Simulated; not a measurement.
# LiF (Fm-3m): V_Li-H, q = +1, part 2 of 2

How does the lattice of LiF (Fm-3m) respond to V_Li-H at charge +1, and which states lie at the filling edge? The model is a cell of 54 host atoms with 1 Li taken out and 1 H put in.

Plane-wave PAW DFT, PBEsol; relaxation and single points of a defect supercell at fixed charge in a uniform background.

So far. Step 2 (Relaxing the atoms, PBEsol): Among the atoms that came to bonding distance: F44–H54 1.17 Å (from 2.25).

### 3. Single point

Level of this step: plane-wave PAW DFT, PBEsol; single point of a charged defect supercell on the structure relaxed with PBEsol; PAW set soft_1.

Defect states can disperse in a cell of this size, so the energy is taken again at a 2×2×2 shifted mesh, on the relaxed structure. This run also reports how far each state near the gap is spread, and the spin density at the nuclei.

The sampling is now a 2×2×2 shifted mesh.

Contents of qp1_M1.point/input.yaml:

```yaml
crystal:
  checkpoint: "../qp1_M1.relax.run"
  host: checkpoint
total_charge: 1
basis:
  ecutwfc: 420
  xc_grid: 2
hamiltonian:
  xc: pbesol
  pseudopotentials: { kind: paw, paw: { folder: soft_1 }, xc_functional: pbe }
kpoints:
  mp_grid: { grid: [2, 2, 2], shift: [0.5, 0.5, 0.5] }
magnetization:
  spin_polarized: true
  initial_magnetization: 1
  spin_locking: { lock_magnetization: hard }
scf:
  occupations: { method: fermi_dirac, width: 0.01 }
  max_iter: 100
output:
  forces: true
  eigenvalues: true
  charged_corrections:
    epsilon: 2.09
    static_epsilon: 9.46
    defect_position: [0.666667, 0.666667, 0.333333]
  eigenstates: { localisation: true }
  populations: true
  efg: {}
  band_densities: [{ bands: [v1, v1] }, { bands: [c1, c1] }]
  write_density: true
  write_potential: true
  volumetric_format: npy
checkpoint:
  read: "../qp1_M1.relax.run"
  write: "../qp1_M1.point.run"
  compress: false
  write_wavefunctions: false
  write_every: 100000
```

On the command line:

```
dft run input.yaml --threads 4 --pin off --max-ram 7536MiB --backend cpu --events-out ev --progress --plain --runs-dir out
```

Numbers of over 12 decimals in the logs are rounded to 6 here.

What it wrote:

```text
[...]
crystal.checkpoint: the structure is that of <dir>, a `relax` run, at its step 18: its result, under pbesol at a charge of 1 e; 54 atoms read, 0 with a starting moment; crystal.structure_sha256 for this input is
[...]
Crystal: 54 atoms, lattice volume = 434.138 Å³
Basis set: ecut = 420 eV, 8441 PW (Γ), exchange–correlation on 120×120×120 points (8 copies of the dense FFT grid, shifted against one another)
Bands: 188, of which v1, the nominal top of the filled ones, is band 134 counted from 1 (133 counted from 0)
Symmetry: 1 space group operations
[...]
k-points: 4 of 8 (time reversal used)
[...]
Stability of the state it starts from, as read at its close in the collinear treatment: not read negative (Ritz values of 1 − χ₀K, real part plus size of imaginary part, from 0.96 to 0.99, by its mixing steps under no symmetry); [...]
Starting moments: Σ|m| = 1 μB on 54 of 54 sites; this step starts from the density that it was given
[...]
iter 1 solved again at ethr=4.73e-5 eV; its pass at ethr=3.10e-3 eV (dr2=1.26e-1 eV) is discarded
[...]
SCF iter  17: F=-26987.358064 eV  HF=-26987.358064 eV  |F-HF|=5.20e-10  |Δ(HF+E_count)|=  6.69e-10  Δρ=6.20e-7 (↑2.14e-7 ↓6.20e-7)  dr2=1.27e-9  dr2_m=4.03e-10  M=1.000 μB ∫|m|=1.065 μB  ethr=1.14e-12  ⟨swp⟩=5.0  Hψ=5266  notcnv=0
SCF 1 converged in 17 iterations: F = -26987.358064 eV  dr2 = 1.27e-9
[...]
SCF converged after 17 iterations
[...]
Magnetization: 1.0000 μB (134.0000 up, 133.0000 down)
Absolute magnetization: 1.0645 μB (∫|ρ↑−ρ↓|, with the PAW one-centre terms)
[...]
Per-site moments (μB) at R_I (Å): [(1.6373894194350496e-5, 0.803164), (0.017816, 0.808359), (-0.000168687, 0.822649), [... 51 left out ...]
Free energy (F): -26987.358064 eV
[...]
Internal energy: -26987.352032 eV  (E = F + TS)
E sigma→0 (E₀):  -26987.355048 eV
Entropy (-TS):   -0.006032 eV (-0.112 meV/atom)
Fermi energy:    0.855689 (↑ 5.316331, ↓ 0.855685) eV
[...]
--- Forces (eV/Å), atoms counted from 1 ---
  atom   1  Li    -0.02879278     0.01785219    -0.01548811
  atom   2  F     -0.01011039    -0.00697612     0.01547029
  [... 12 atoms left out ...]
  atom  15  Li    -0.00124798     0.00655741     0.02964150
  [... 12 atoms left out ...]
  atom  28  F      0.01242136    -0.00702276    -0.01034570
  [... 3 atoms left out ...]
  atom  32  F     -0.00788505     0.03868386    -0.00682770
  [... 1 atom left out ...]
  atom  34  F      0.00607398    -0.00580546     0.00818771
  [... 2 atoms left out ...]
  atom  37  Li     0.02286750     0.01590025     0.01469369
  [... 1 atom left out ...]
  atom  39  Li    -0.02197868    -0.00642967    -0.02868073
  [... 4 atoms left out ...]
  atom  44  F     -0.00786354    -0.00360972     0.01842960
  [... 1 atom left out ...]
  atom  46  F     -0.01849319    -0.05686584    -0.03545888
  [... 3 atoms left out ...]
  atom  50  F      0.01207789    -0.01709441     0.00127005
  [... 3 atoms left out ...]
  atom  54  H     -0.00193002    -0.00339866    -0.00575174
  max |Σ_I F_I| component: 6.55e-6 eV/Å
--- PAW observables at the nuclei: V_zz in 10²¹ V/m², potentials from the cell's mean, atoms counted from 1 ---
  [... 28 lines on atoms farther from the defect left out ...]
  atom  15  Li V_zz =    -0.016506   η = 0.7517   by run symmetry: allowed
            electrostatic potential = -166.626348 V   contact ρ = 92.982949 e/Å³   contact ρ_s (e/Å³): all electrons -0.005508, valence -0.005434
  [... 24 lines on atoms farther from the defect left out ...]
  atom  28  F  V_zz =   +10.811485   η = 0.0738   by run symmetry: allowed
[...]
atom  32  F  V_zz =    +0.864916   η = 0.5182   by run symmetry: allowed
[...]
atom  34  F  V_zz =    +3.819067   η = 0.4200   by run symmetry: allowed
[...]
atom  37  Li V_zz =    +0.016933   η = 0.8685   by run symmetry: allowed
[...]
atom  39  Li V_zz =    +0.020130   η = 0.7390   by run symmetry: allowed
[...]
atom  44  F  V_zz =   +10.733150   η = 0.0736   by run symmetry: allowed
[...]
atom  46  F  V_zz =    +2.013152   η = 0.9617   by run symmetry: allowed
[...]
atom  50  F  V_zz =    +3.636704   η = 0.4251   by run symmetry: allowed
[...]
atom  54  H  V_zz =    +0.568408   η = 0.3627   by run symmetry: allowed
[...]
--- Charged-cell corrections in eV (Makov–Payne, q = +1.000 e, ε = 2.090 of the electrons, 9.460 with the ions) ---
[...]
E_corr1          = +1.314032  (monopole, q²α_M/2εL)
  F Makov-Payne    = n/a  (the rows are of the electrons' constant alone; dft place-levels tells what screens the charge)
[...]
--- Band table (eV; the first three rows and the last of 8) ---
[...]
[... further k-points left out ...]
--- Löwdin populations: 54 sites ---
  site symbol       q [e]    m [muB]
     0     Li      2.2179    -0.0014
     1      F      7.7028     0.0192
  [... 12 atoms left out ...]
    14     Li      2.2159    -0.0013
  [... 12 atoms left out ...]
    27      F      7.5401     0.0044
  [... 3 atoms left out ...]
    31      F      7.6805     0.0626
  [... 1 atom left out ...]
    33      F      7.6276     0.1355
  [... 2 atoms left out ...]
    36     Li      2.2158    -0.0012
  [... 1 atom left out ...]
    38     Li      2.2150    -0.0014
  [... 4 atoms left out ...]
    43      F      7.5413     0.0043
  [... 1 atom left out ...]
    45      F      7.6621     0.0873
  [... 3 atoms left out ...]
    49      F      7.6308     0.1312
  [... 3 atoms left out ...]
    53      H      0.5643    -0.0003
  spilling = 0.005580 (of n_electrons = 267.000000)
--- Band densities, each state counted as filled ---
  window                                       electrons  max residual (eV)  cut levels
  bands: [v1, v1]                    1.000000 + 1.000000             1.1e-7           0
  bands: [c1, c1]                    1.000000 + 1.000000             5.9e-5           0
```

Run time: 90 s. Hardware: 4 threads of Arm Neoverse V1, shared host; peak memory 1.9 GiB; 5.5 min of CPU time.

The column dr2 measures how far the density is from self-consistency, as an energy; F and HF (Harris–Foulkes) agree once it is small.

Under PBEsol at a 2×2×2 shifted mesh the largest force component on this structure is 0.06 eV/Å.

States next to the filling edge at the first k-point, on the run's own zero (eigenstates.tsv). The participation number counts the atoms that a state is spread over, of 54; bands count from 0.

```csv
spin,band,energy (eV),occupation,participation,largest share on,share
down,126,0.682,1.00,20.2,F20,0.10
down,127,0.693,1.00,19.2,F32,0.12
down,128,0.714,1.00,19.1,F10,0.09
down,129,0.724,1.00,18.0,F10,0.12
down,130,0.755,1.00,17.5,F32,0.13
down,131,0.787,1.00,10.6,F32,0.25
down,132,0.864,0.29,13.3,F46,0.17
down,133,0.890,0.03,12.5,F34,0.17
down,134,9.868,0.00,36.2,H54,0.07
down,135,11.000,0.00,45.6,H54,0.04
down,136,11.499,0.00,50.0,F20,0.03
up,128,0.643,1.00,21.3,F42,0.07
up,129,0.648,1.00,18.9,F32,0.12
up,130,0.684,1.00,22.8,F32,0.09
up,131,0.686,1.00,15.6,F32,0.10
up,132,0.751,1.00,25.7,F26,0.05
up,133,0.762,1.00,27.3,F32,0.05
up,134,9.860,0.00,36.2,H54,0.07
up,135,10.990,0.00,45.6,H54,0.04
up,136,11.490,0.00,50.1,F20,0.03
up,137,11.659,0.00,44.2,Li29,0.04
up,138,11.675,0.00,46.2,F12,0.05
```

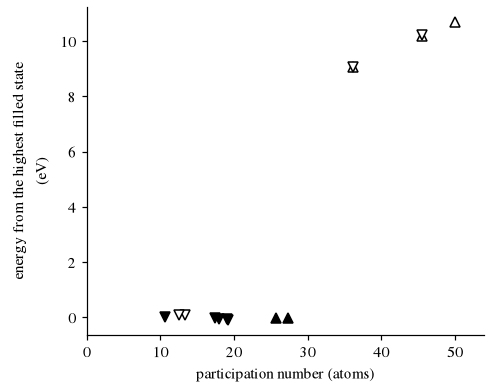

States next to the filling edge at the first k-point: energy against spread. Filled marks are occupied, open marks empty; triangles up and down are the spins.

Löwdin populations of the atoms near the centre, and their excess over far atoms of the same element, which can also hold differences between inequivalent host sites (the log counts sites from 0):

| atom | distance from the centre (Å) | electrons | excess |
| --- | --- | --- | --- |
| H54 | 1.08 | 0.564 | - |
| F44 | 1.72 | 7.541 | -0.153 |
| F28 | 1.74 | 7.540 | -0.155 |
| F50 | 2.08 | 7.631 | -0.064 |
| F34 | 2.11 | 7.628 | -0.067 |
| F32 | 2.16 | 7.681 | -0.014 |
| F46 | 2.17 | 7.662 | -0.032 |
| Li39 | 2.76 | 2.215 | -0.002 |

The largest moments in the atoms' spheres: F34 0.12, F50 0.12, F46 0.08, F4 0.06, F18 0.06, F32 0.06 μB.

Isotropic hyperfine couplings from the contact spin densities (Fermi contact term with core polarisation, no dipolar part), the largest:

| atom | isotope | distance from the centre (Å) | contact spin density (e/Å³) | A (MHz) |
| --- | --- | --- | --- | --- |
| F34 | 19F | 2.11 | 0.0261 | 16.3 |
| F50 | 19F | 2.08 | 0.0251 | 15.7 |
| F46 | 19F | 2.17 | 0.0155 | 9.7 |
| F4 | 19F | 4.48 | 0.0122 | 7.6 |
| F18 | 19F | 4.46 | 0.0108 | 6.7 |
| F42 | 19F | 4.46 | 0.0108 | 6.7 |
| F32 | 19F | 2.16 | 0.00943 | 5.9 |
| F14 | 19F | 4.46 | 0.00778 | 4.8 |
| F36 | 19F | 4.48 | 0.00720 | 4.5 |
| F51 | 19F | 3.47 | 0.00628 | 3.9 |

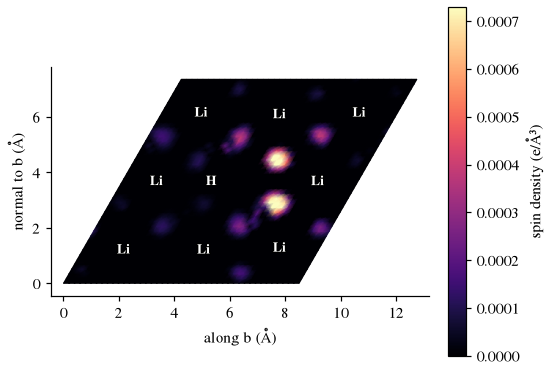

Spin density in the bc plane at fractional x = 0.667, through the centre, with atoms of Li and H within 0.45 Å of it.

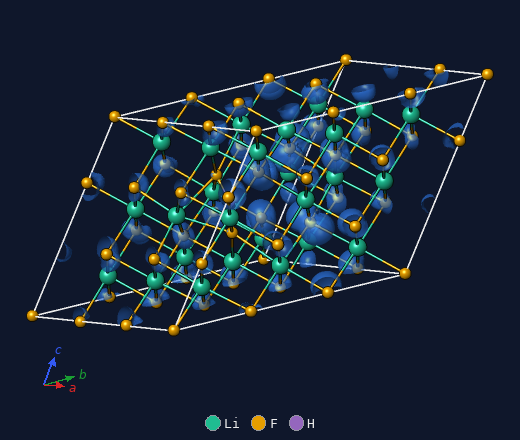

Surface of spin density = 0.013 e/Å³, which holds about 70 % of the integral of its size. Bonds to atoms that aren't drawn are left out. H lies hidden behind other atoms in this view.

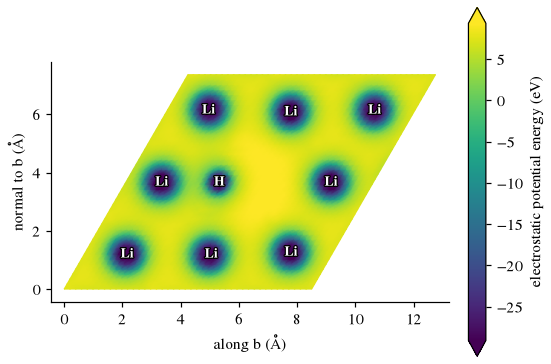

Electrostatic potential energy in the bc plane at fractional x = 0.667, through the centre, with atoms of Li and H within 0.45 Å of it. With pseudopotentials it is smooth inside the atoms' cores, unlike the true potential.

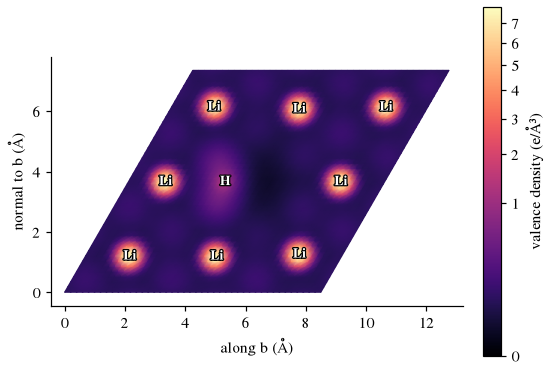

Valence density in the bc plane at fractional x = 0.667, through the centre, with atoms of Li and H within 0.45 Å of it. It is the smooth field of the valence electrons, not physical close to the nuclei. The colour scale is stretched toward low values.

From the caveats of place-levels on the PBEsol run of this state at a 2×2×2 shifted mesh, each cut to its opening words:

- charge +1 (1 μB): it parts from the run at its places by a charge that spreads by about 2.4 Å along one vector (1.2 Å or more is wide), by its potential at epsilon 2.09, taken [...]
- charge +1 (1 μB): a band-filling correction moves a carrier to the host's band edge, which changes its energy by -0.111 eV
- charge +1 (1 μB): its alignment with the host at atomic sites is doubtful: the cell is too small to show whether the defect's potential has decayed: take a larger one
- charge +1 (1 μB): the far atoms show a dipole or second moment of the defect's charge, for which the correction takes or leaves out 0.168 eV: further moments aren't read, and [...]

### 4. Outcome

| Property | Result |
| --- | --- |
| charge | +1 |
| total moment | 1.00 μB, locked in the input |
| energy gained in the first finished relaxation of this state as set up | 1.04 eV, from the start as set up |
| largest displacement from the places given at the start | 0.80 Å |
| atoms nearest to the centre | H 1.08, F 1.72, F 1.74, F 2.08, F 2.11, F 2.16, F 2.17 Å |
| states at the filling edge | filled in part |
| largest moment in an atom's sphere | 0.12 μB on F34; 1 other comes within a tenth of that |

**Reading.** At charge +1 the cell relaxes by 1.04 eV from its start (a figure that depends in part on that start) in its first finished relaxation; after the last one (PBEsol) atoms stand up to 0.80 Å from the places given at the start. place-levels (PBEsol) holds charge +1 at 1 μB, and puts (+1/0) at 0.00 eV (with band filling) above the valence top, with a gap of 9.06 eV. The energy fell by 1.042 eV from the randomly displaced start; against the sites as typed, H54 ends farthest off, by 0.80 Å, once the mean shift is taken out. Against a neutral run at the same places, place-levels reads the difference in charge as wide (2.41 Å where it is widest against the cell, wide from 1.20 Å); the carrier so read can be that of either run. Under PBEsol at a 2×2×2 shifted mesh, some levels at the filling edge are filled in part, under a smearing of 0.01 eV. Under PBEsol at a 2×2×2 shifted mesh, the place-levels run that reads this state adds a band-filling term of -0.11 eV, which it does where it finds carriers beyond a band edge of the host. Under PBEsol the spin or a carrier reads as spread out; as far as it is, those hyperfine couplings shrink as the cell grows and aren't those of a centre alone. Limits: the images are only 8.5 Å apart; PBEsol makes the gap too small and tends to spread out bound carriers.

[Logs are printed without paths, hosts, clocks, repeated set-up lines and the standing remarks that a program may print on its own settings, such as how far it seeks lower states.]

[Hosts, paths, dates, database ids (printed as entryN), source tags and the programs' standing remarks are cut or masked in the printed files.]

[A defect's name tells the site on which it was built; relaxed atoms can leave that site.]

[For some hosts the program warned that the k-mesh of the response run may be too coarse for force constants and the static dielectric constant; such warnings are not shown here.]
